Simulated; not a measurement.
In doubt: masses and optical values from hybrid runs of this build are listed as unsure (in some of the runs), which bears on the screening that GW takes from such a start.

Consider BiTeI (P3m1).

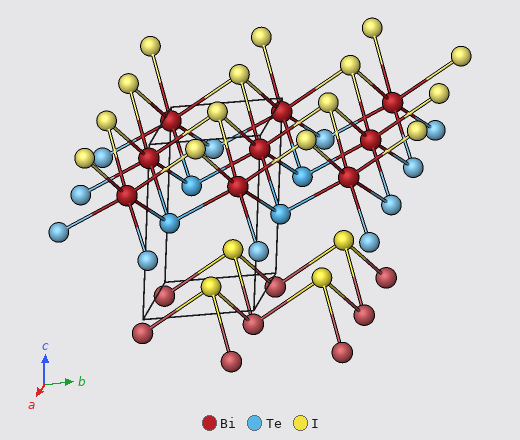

The structure (bismuth red, tellurium blue, iodine yellow). 2×2×1 cells are drawn. Some periodic images of atoms are drawn too.

The structure is trigonal, space group P3m1 (No. 156). Conventional cell: a = 4.339 Å, b = 4.339 Å, c = 6.854 Å, α = 90.00°, β = 90.00°, γ = 120.00°. Bi has 3 Te at 3.02 Å and 3 I at 3.25 Å nearest. Te has 3 Bi at 3.02 Å nearest. I has 3 Bi at 3.25 Å nearest. Farther neighbours and most contacts between anions are not listed.

```xyz
3
Lattice="4.3391 0.0000 0.0000 -2.1696 3.7578 0.0000 0.0000 0.0000 6.8540" Properties=species:S:1:pos:R:3 pbc="T T T"
Bi    0.0000    0.0000    6.3128
Te    2.1695    1.2526    4.6261
I     0.0000    2.5052    1.5306
```

Geometry: measured lattice cell, ions relaxed with LDA; the structure entry is the Materials Project's. The runs that relaxed it are not among those shown. Spin-orbit coupling is left out unless a run names it.

Gaps computed with an electronic-structure code without a self-energy: HSE06 1.65 eV and PBE0 2.21 eV.

Question: What gap should G0W0 on HSE06 give (6×6×2 mesh, 333 empty bands, screening to 120 eV, PAW set soft_1 files)?

About 1.82 eV: on its mesh the run moves the gap from 1.66 eV by +0.17 eV, and the mesh misses the edges by 0.01 eV. Among the scalar-relativistic levels given, HSE06 is nearest (−0.17 eV). Bands and cutoff are finite, so the gap is not at the basis limit. The miss can reach some tenths of an eV and take either sign; the mesh is an error of its own. The 6×6×2 mesh is coarse for this cell (its supercell is 14 Å along the shortest edge). The RPA ε∞ on it, from the HSE06 start, is 6.92 and 9.98; such meshes misread the long-range screening, most where the gap is narrow. Where an edge is built on 6p states of lead, bismuth or thallium, scalar-relativistic gaps usually stand too wide, by a few tenths to over one eV. The many-body steps are scalar-relativistic: spin-orbit coupling is not in them.

Run times and hardware (BiTeI, 3 atoms, k-mesh 6×6×2, cutoff 420 eV), all on 1 × NVIDIA H100 80GB HBM3 (shared by up to 6 runs) with 3 threads of AMD EPYC 7R13 (Zen 3), shared host:

| run | level | empty bands | screening cutoff | frequencies | wall time |
| --- | --- | --- | --- | --- | --- |
| SCF and bands | HSE06 | – | – | – | 22 s |
| G0W0 | HSE06 | 333 | 120 eV | contour deformation | 53 s |
| SCF and bands | PBE0 | – | – | – | 22 s |

[Paths, hosts, dates, memory and timing lines, banners, echoed tables and standing remarks are left out of the program output.]

[Logs are printed without paths, hosts, clocks, repeated set-up lines and the standing remarks that a program may print on its own settings, such as how far it seeks lower states.]

[Runs of the session that timed out or met a known fault of the program may be left out.]

[Cells called generated may have been cut or substituted from an entry of the Crystallography Open Database or the Materials Project.]

[Hosts, paths, dates, database ids (printed as entryN), source tags and the programs' standing remarks are cut or masked in the printed files.]
